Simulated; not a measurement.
# The self-interstitial Na_i (8-fold void) in NaI (Fm-3m) at charge +1

One charge state (+1) of a self-interstitial in NaI (Fm-3m), run in a cell of 54 host atoms with 1 Na put in.

Method: plane-wave PAW DFT, PBEsol; relaxation and single points of a defect supercell at fixed charge in a uniform background.

### 1. Set-up

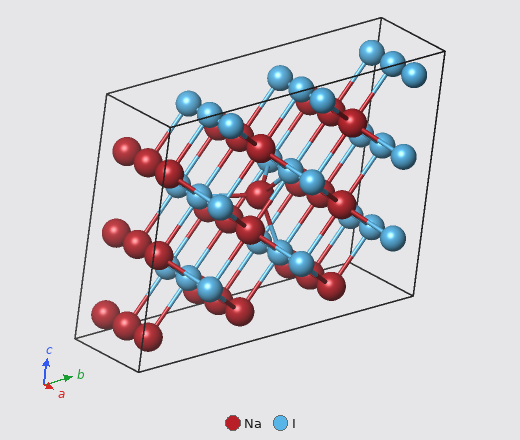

The cell as given, slightly off an axis (sodium red, iodine blue). Bonds to atoms that aren't drawn are left out.

The cell holds 55 atoms: 28 Na and 27 I. Cell: a = 13.582 Å, b = 13.582 Å, c = 13.582 Å, α = 60.0°, β = 60.0°, γ = 60.0°. It derives from NaI (space group Fm-3m). Nearest the centre at fractional (0.750, 0.083, 0.750): Na55 at 0.00 Å, I54 at 2.77 Å, Na41 at 2.77 Å, Na5 at 2.77 Å, I24 at 2.77 Å, I40 at 2.77 Å, Na37 at 2.77 Å, I42 at 2.77 Å. The cell carries charge +1.

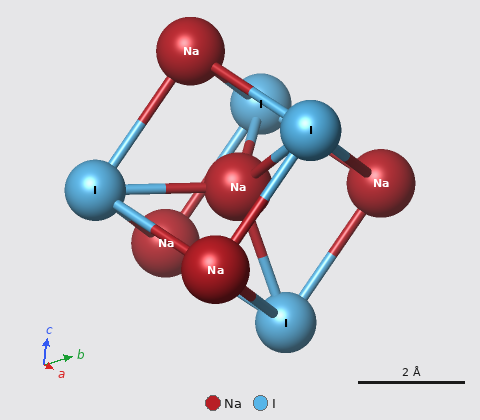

The atoms within 5 Å of the centre.

Coordinates:

```xyz
55
Lattice="0.0000 9.6039 9.6039 9.6039 0.0000 9.6039 9.6039 9.6039 0.0000" Properties=species:S:1:pos:R:3 pbc="T T T"
Na    0.0000    0.0000    0.0000
I     3.2013    3.2013    3.2013
Na    3.2013    3.2013    0.0000
I     6.4026    6.4026    3.2013
Na    6.4026    6.4026    0.0000
I     9.6039    9.6039    3.2013
Na    3.2013    0.0000    3.2013
I     6.4026    3.2013    6.4026
Na    6.4026    3.2013    3.2013
I     9.6039    6.4026    6.4026
Na    9.6039    6.4026    3.2013
I    12.8052    9.6039    6.4026
Na    6.4026    0.0000    6.4026
I     9.6039    3.2013    9.6039
Na    9.6039    3.2013    6.4026
I    12.8052    6.4026    9.6039
Na   12.8052    6.4026    6.4026
I    16.0065    9.6039    9.6039
Na    0.0000    3.2013    3.2013
I     3.2013    6.4026    6.4026
Na    3.2013    6.4026    3.2013
I     6.4026    9.6039    6.4026
Na    6.4026    9.6039    3.2013
I     9.6039   12.8052    6.4026
Na    3.2013    3.2013    6.4026
I     6.4026    6.4026    9.6039
Na    6.4026    6.4026    6.4026
I     9.6039    9.6039    9.6039
Na    9.6039    9.6039    6.4026
I    12.8052   12.8052    9.6039
Na    6.4026    3.2013    9.6039
I     9.6039    6.4026   12.8052
Na    9.6039    6.4026    9.6039
I    12.8052    9.6039   12.8052
Na   12.8052    9.6039    9.6039
I    16.0065   12.8052   12.8052
Na    0.0000    6.4026    6.4026
I     3.2013    9.6039    9.6039
Na    3.2013    9.6039    6.4026
I     6.4026   12.8052    9.6039
Na    6.4026   12.8052    6.4026
I     9.6039   16.0065    9.6039
Na    3.2013    6.4026    9.6039
I     6.4026    9.6039   12.8052
Na    6.4026    9.6039    9.6039
I     9.6039   12.8052   12.8052
Na    9.6039   12.8052    9.6039
I    12.8052   16.0065   12.8052
Na    6.4026    6.4026   12.8052
I     9.6039    9.6039   16.0065
Na    9.6039    9.6039   12.8052
I    12.8052   12.8052   16.0065
Na   12.8052   12.8052   12.8052
I    16.0065   16.0065   16.0065
Na    8.0033   14.4059    8.0033
```

The host's dielectric constants go in as inputs: 3.48 for the electrons alone, 7.34 with the ions, from a response run on this crystal (DFPT, PBEsol) at that run's own cell.

The cell's shortest repeat is 13.6 Å.

### 2. Relaxation, PBEsol

Each atom starts 0.05 Å or so off its site in a random direction: a symmetric start keeps its symmetry, and would miss off-centre moves and Jahn–Teller distortions. Forces are taken at one point at (¼, ¼, ¼). The cell holds 1 electron fewer than the neutral one, with a uniform background that keeps it neutral on the whole.

qp1.relax/input.yaml

```yaml
crystal:
  lattice:
    - [0.0, 3.20130261, 3.20130261]
    - [3.20130261, 0.0, 3.20130261]
    - [3.20130261, 3.20130261, 0.0]
  atoms:
    - { symbol: Na, position: [0.0, 0.0, 0.0] }
    - { symbol: I, position: [0.5, 0.5, 0.5] }
  supercell: [3, 3, 3]
  defects: [{ interstitial: { symbol: Na, position: [0.75, 0.083333, 0.75] } }]
total_charge: 1
basis:
  ecutwfc: 420
  xc_grid: 2
hamiltonian:
  xc: pbesol
  pseudopotentials: { kind: paw, paw: { folder: soft_1 }, xc_functional: pbe }
kpoints:
  mp_grid: { grid: [1, 1, 1], shift: [0.25, 0.25, 0.25] }
scf:
  occupations: { method: fixed }
  max_iter: 100
output:
  forces: true
  charged_corrections: { epsilon: 3.48, static_epsilon: 7.34 }
relax:
  f_tol: 0.02
  max_steps: 80
  random_displacement: { amplitude: 0.05, seed: 5501 }
checkpoint:
  write: "../qp1.relax.run"
  compress: false
  write_wavefunctions: true
  write_every: 100000
```

Launch:

```bash
> dft run input.yaml --threads 4 --pin off --max-ram 15073MiB --backend cpu --events-out ev --progress --plain --runs-dir out
```

Numbers of over 12 decimals in the logs are rounded to 6 here.

Output:

```text
[... repeated set-up lines and file paths are left out, and long positions are rounded to six places ...]
Engine: dft, aarch64-unknown-linux-gnu
Pseudopotentials: kind: paw
Pseudopotential: Na, paw, valence charge 9, recommended cutoff 420 eV (normal), soft_1/Na.paw
Pseudopotential: I, paw, valence charge 17, recommended cutoff 420 eV (normal), soft_1/I.paw
Functional definition: PBEsol
  exchange = pbesol_x
  correlation = pbesol_c
Crystal: 55 atoms, lattice volume = 1771.634 Å³
Basis set: ecut = 420 eV, 34621 PW (Γ), exchange–correlation on 192×192×192 points (8 copies of the dense FFT grid, shifted against one another)
Bands: 426, of which v1, the nominal top of the filled ones, is band 355 counted from 1 (354 counted from 0)
Symmetry: 1 space group operations
k-points: 1
Non-local potential: Na, projectors of the file, l = 0: 3, l = 1: 2, l = 2: 1
Non-local potential: I, projectors of the file, l = 0: 2, l = 1: 2, l = 2: 2, l = 3: 1
PAW form: soft (Blöchl's): semilocal exchange-correlation on the pseudo side does not see the compensation charge
PAW frozen core: Na, regenerated for the run's functional, and the local potential with it (the file was generated under x = pbe(κ = 0.804, μ = 0.219515), c = pbe(β = 0.066725))
PAW frozen core: I, regenerated for the run's functional, and the local potential with it (the file was generated under x = pbe(κ = 0.804, μ = 0.219515), c = pbe(β = 0.066725))
PAW one-centre angular grid: Na, 110 points (default); XC on 64 Gauss nodes
PAW one-centre angular grid: I, 590 points (default); XC on 64 Gauss nodes
Initial density: superposition of atomic densities (chi_scale 0.1, normalization cell, long waves kept (reshape's long-wave potential 0.21 eV rms))
Initial wavefunctions: pseudopotential atomic-orbital guess
Functional: x = pbesol(κ = 0.804, μ = 0.123457), c = pbesol(β = 0.046)
SCF iter   1: F=—  HF=-242104.865046 eV  |F-HF|=—  |Δ(HF+E_count)|=         —  Δρ=6.36e-2  dr2=7.21e1  ethr=3.10e-3  ⟨swp⟩=5.0  Hψ=1227  notcnv=0  defer=69
preconditioner: auto → Resta (q_TF=auto, 2.343 Å⁻¹)  ε∞=3.0  [insulator: Δε(μ)=2.442 eV  Ē_g=9.214 eV  n_scr=386 (ndim 8)  ℏωp=13.0 eV  f_vac=0.004  ε∞_Penn≈3.0]
SCF iter   2: F=—  HF=-242075.296528 eV  |F-HF|=—  |Δ(HF+E_count)|=    2.96e1  Δρ=2.11e-2  dr2=1.08e1  ethr=3.10e-3  ⟨swp⟩=4.0  Hψ=842  notcnv=0  defer=66
SCF iter   3: F=—  HF=-242071.021169 eV  |F-HF|=—  |Δ(HF+E_count)|=    4.28e0  Δρ=6.10e-3  dr2=9.55e-1  ethr=1.52e-3  ⟨swp⟩=3.0  Hψ=674  notcnv=0  defer=67
SCF iter   4: F=—  HF=-242070.751244 eV  |F-HF|=—  |Δ(HF+E_count)|=   2.70e-1  Δρ=1.17e-3  dr2=4.69e-2  ethr=1.35e-4  ⟨swp⟩=4.0  Hψ=704  notcnv=0  defer=69
SCF iter   5: F=—  HF=-242070.755142 eV  |F-HF|=—  |Δ(HF+E_count)|=   3.90e-3  Δρ=4.97e-4  dr2=4.61e-3  ethr=6.60e-6  ⟨swp⟩=4.0  Hψ=542  notcnv=0  defer=69
SCF iter   6: F=—  HF=-242070.754491 eV  |F-HF|=—  |Δ(HF+E_count)|=   6.52e-4  Δρ=1.09e-4  dr2=2.74e-4  ethr=6.49e-7  ⟨swp⟩=2.0  Hψ=778  notcnv=0  defer=69
SCF iter   7: F=—  HF=-242070.754917 eV  |F-HF|=—  |Δ(HF+E_count)|=   4.26e-4  Δρ=2.53e-5  dr2=1.14e-5  ethr=3.86e-8  ⟨swp⟩=2.0  Hψ=715  notcnv=0  defer=69
SCF iter   8: F=-242070.754933 eV  HF=-242070.754932 eV  |F-HF|=2.96e-7  |Δ(HF+E_count)|=   1.56e-5  Δρ=8.95e-6  dr2=1.16e-6  ethr=1.41e-9  ⟨swp⟩=4.0  Hψ=1332  notcnv=0
SCF 1 converged in 8 iterations: F = -242070.754933 eV  dr2 = 1.16e-6
  greatest PAW one-centre occupation: 0.999 electrons in one spin orbital (limit 2), on the Na atom at site 54 (counted from 0), in its partial waves of l = 0
relax step   1: F+E_penalty+E_count = -242070.75493274 eV  Δ(F+E_penalty+E_count) = +0.000e0 eV  max|allowed force component| = 6.097e-1 eV/Å  Δτ_max = 0.0000 Å  (8 SCF iters, dr2 threshold 1.00e-5 eV, accepted)
[... the SCF cycles and remarks between the steps are left out from here to the last step ...]
relax step   2: F+E_penalty+E_count = -242071.42119034 eV  Δ(F+E_penalty+E_count) = -6.663e-1 eV  max|allowed force component| = 3.232e-1 eV/Å  Δτ_max = 0.1668 Å  (5 SCF iters, dr2 threshold 2.32e-5 eV, accepted)
relax step   3: F+E_penalty+E_count = -242071.64418466 eV  Δ(F+E_penalty+E_count) = -2.230e-1 eV  max|allowed force component| = 8.788e-2 eV/Å  Δτ_max = 0.2000 Å  (6 SCF iters, dr2 threshold 6.53e-6 eV, accepted)
relax step   4: F+E_penalty+E_count = -242071.67327796 eV  Δ(F+E_penalty+E_count) = -2.909e-2 eV  max|allowed force component| = 1.442e-2 eV/Å  Δτ_max = 0.0880 Å  (6 SCF iters, dr2 threshold 5.71e-7 eV, accepted)
iter 1 solved again at ethr=4.28e-11 eV; its pass at ethr=3.10e-3 eV (dr2=3.04e-7 eV) is discarded
SCF iter   1: F=—  HF=-242071.673201 eV  |F-HF|=—  |Δ(HF+E_count)|=         —  Δρ=3.87e-6  dr2=3.04e-7  ethr=4.28e-11  ⟨swp⟩=1.0  Hψ=1116  notcnv=0  defer=69
SCF iter   2: F=—  HF=-242071.673278 eV  |F-HF|=—  |Δ(HF+E_count)|=   7.70e-5  Δρ=2.31e-6  dr2=1.17e-7  ethr=4.28e-11  ⟨swp⟩=2.0  Hψ=715  notcnv=0  defer=69
SCF iter   3: F=-242071.673278 eV  HF=-242071.673278 eV  |F-HF|=4.13e-9  |Δ(HF+E_count)|=   1.13e-7  Δρ=5.52e-7  dr2=9.54e-9  ethr=1.41e-11  ⟨swp⟩=4.0  Hψ=1303  notcnv=0
SCF 5 converged in 3 iterations: F = -242071.673278 eV  dr2 = 9.54e-9
relax step   5: F+E_penalty+E_count = -242071.67327802 eV  Δ(F+E_penalty+E_count) = -5.827e-8 eV  max|allowed force component| = 1.436e-2 eV/Å  Δτ_max = 0.0000 Å  (3 SCF iters, accepted)
NSCF: frozen V_eff on 1 k-points
the band table was solved once a step of the walk had ended and its energy, with any forces and stress, was formed, with the checks that follow a solve (1924 applications of the Hamiltonian). They found nothing against the state; [...]
SCF converged after 3 iterations
Free energy (F): -242071.673278 eV
Harris-Foulkes:  -242071.673278 eV  (|F-HF|=4.13e-9)
Internal energy: -242071.673278 eV  (E = F + TS)
E sigma→0 (E₀):  -242071.673278 eV
Fermi energy:    3.349473 eV
--- Per-component energies (eV) ---
  E_band       = -16526.186325
  E_kinetic    = 7487.834730
  E_local      = -99599.055019  (includes V_loc(G=0)·N_el)
  E_nonlocal   = 11012.876964
  E_hartree    = 40285.839817
  E_xc         = -3912.575405
  E_vxc        = -4312.472811  (∫ρ·V_xc dr)
  E_paw        = -134979.730757  (= ΣΔE_a)
  E_vpaw       = -11686.982742  (= ΣTr[D̂ρ^β])
  E_aug_tail   = -0.066025  (compensation charges beyond the density's cutoff)
  E_ewald      = -62379.456679
  E_core_change = 12.659095  (= ΣΔE_core)
  E_smearing   = -0.000000  (= −TS)
  E_closure    = 0.000000  (closes the sum)
  E_deformation_potential = 10.636463  (in the stress; not in F)
  Σ components = -242071.673278   (vs F -242071.673278, Δ=0.00e0)
--- Forces (eV/Å), atoms counted from 1 ---
  atom   1  Na     0.00002301     0.00024701     0.00052882
  atom   2  I      0.00161113     0.00081595    -0.00039392
  [... 2 atoms left out ...]
  atom   5  Na    -0.01144914     0.01037976     0.00901743
  [... 18 atoms left out ...]
  atom  24  I     -0.00386212     0.00519933     0.00579041
  [... 11 atoms left out ...]
  atom  36  I     -0.00062374     0.00021580     0.00047110
  atom  37  Na     0.01230646     0.01130378    -0.01241965
  [... 2 atoms left out ...]
  atom  40  I      0.00449987     0.00533238    -0.00425454
  atom  41  Na    -0.01435853    -0.01329819    -0.01292117
  atom  42  I     -0.00166181    -0.00429043    -0.00277303
  [... 4 atoms left out ...]
  atom  47  Na     0.01095522    -0.01214751     0.01210928
  [... 6 atoms left out ...]
  atom  54  I      0.00544784    -0.00562396     0.00763043
  atom  55  Na     0.00031877    -0.00088072    -0.00195790
  max |Σ_I F_I| component: 1.15e-5 eV/Å
--- Charged-cell corrections in eV (Makov–Payne, q = +1.000 e, ε = 7.340) ---
  F (periodic)     = -242071.673278  (uncorrected; the corrections below are reported, never added to it)
  E_corr1          = +0.234139  (monopole, q²α_M/2εL)
  F Makov-Payne    = -242071.439139  (F + E_corr1; no measured alignment; for a localised charge, not one spread in a band: unchecked)
  no potential alignment in this run, which stands beside a crystal: run the host's input off dft write-host-input, and read the two finished runs by dft place-levels (neither reads a slab, a wire or a sheet, whose cell leaves a vacuum)
--- Band table (eV) ---
  k-point 0: bands = ["-47.1732", "-47.0530", "-47.0506", "-47.0502", [... 418 left out ...] "11.2779", "11.2790", "11.3068", "11.3124"]
--- Relaxed structure (5 steps of the walk, 5 accepted, 0 SCFs on fresh bases) ---
  F+E_penalty+E_count = -242071.67327802 eV   max|allowed force component| = 1.436e-2 eV/Å
  atoms:
    - { symbol: Na, position: [0.003407, -0.002221, 0.003663] }
    - { symbol: I, position: [0.167115, 0.166339, 0.166806] }
    [... 2 atoms left out ...]
    - { symbol: Na, position: [0.037508, -0.011978, 0.654197] }
    [... 18 atoms left out ...]
    - { symbol: I, position: [0.491595, 0.169212, 0.835951] }
    [... 11 atoms left out ...]
    - { symbol: I, position: [0.496901, 0.830241, 0.837141] }
    - { symbol: Na, position: [0.654456, -0.012386, 0.036916] }
    [... 2 atoms left out ...]
    - { symbol: I, position: [0.836217, 0.169501, 0.491244] }
    - { symbol: Na, position: [0.654057, -0.012077, 0.654849] }
    - { symbol: I, position: [0.836797, 0.169722, 0.836455] }
    [... 4 atoms left out ...]
    - { symbol: Na, position: [0.654115, 0.370186, 0.654578] }
    [... 6 atoms left out ...]
    - { symbol: I, position: [0.836011, 0.824362, 0.836440] }
    - { symbol: Na, position: [0.750628, 0.083239, 0.750073] }
```

Run time: 2.4 min. Hardware: 4 threads of Arm Neoverse V2, shared host; peak memory 4 GiB; 9.1 min of CPU time.

Relaxation path:

```
step  energy less that of the first step (eV)  largest force component (eV/Å)
   1                                   0.0000                          0.6097
   2                                  -0.6663                          0.3232
   3                                  -0.8893                          0.0879
   4                                  -0.9183                          0.0144
   5                                  -0.9183                          0.0144
```

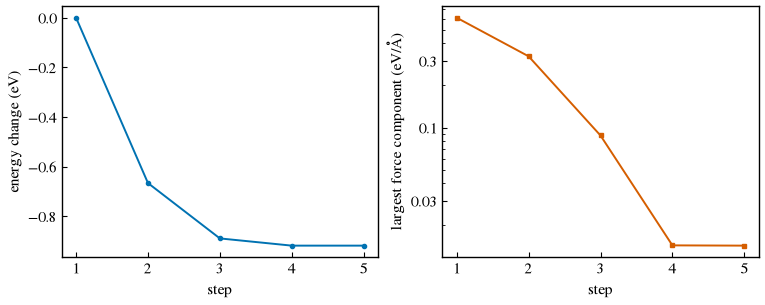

Energy and largest force along the relaxation.

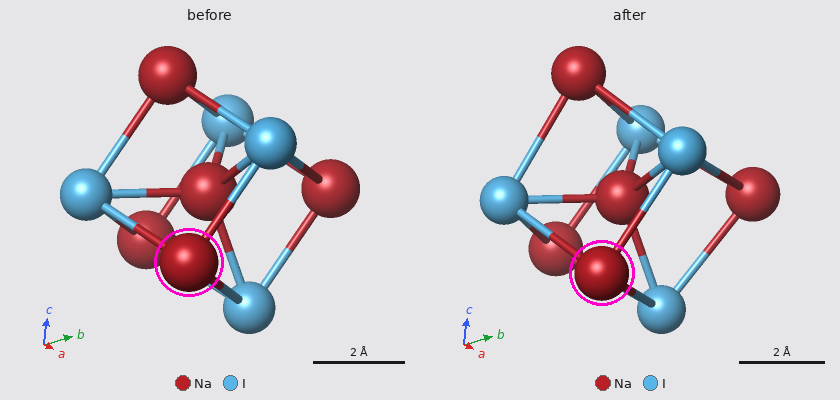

Before and after: the atoms that start within 5 Å of the centre. Na5, which moves most, is ringed if it is among them.

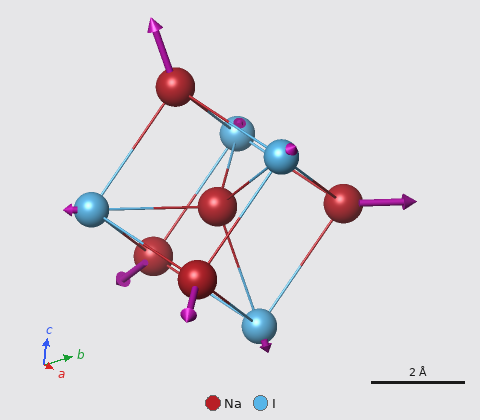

Displacements in the relaxation from the typed sites near the centre, exaggerated; the longest in the cell stands for 0.42 Å.

The atoms that moved most (Å, from the sites as typed, ahead of the random displacement):

```
atom      dx      dy      dz  length
 Na5  -0.235   0.240   0.245   0.416
Na37   0.235   0.237  -0.237   0.409
Na47   0.237  -0.237   0.233   0.408
Na41  -0.230  -0.235  -0.237   0.406
 I42   0.059   0.063   0.062   0.106
 I54  -0.057   0.055  -0.061   0.100
 I40  -0.057  -0.057   0.055   0.098
 I24   0.049  -0.056  -0.057   0.094
```

The largest force component ends at 0.0144 eV/Å, within the tolerance of 0.02 eV/Å. The energy fell by 0.92 eV, counted from the randomly displaced start.

Neighbours of Na55 at the end:

```
atom  distance (Å)
 I40         2.870
 I54         2.871
 I24         2.873
 I42         2.873
Na37         3.181
 Na5         3.181
Na47         3.182
Na41         3.184
```

(Continued in part 2 of 2.)

[Logs are printed without paths, hosts, clocks, repeated set-up lines and the standing remarks that a program may print on its own settings, such as how far it seeks lower states.]

[Hosts, paths, dates, database ids (printed as entryN), source tags and the programs' standing remarks are cut or masked in the printed files.]

[A defect's name tells the site on which it was built; relaxed atoms can leave that site.]

[For some hosts the program warned that the k-mesh of the response run may be too coarse for force constants and the static dielectric constant; such warnings are not shown here.]
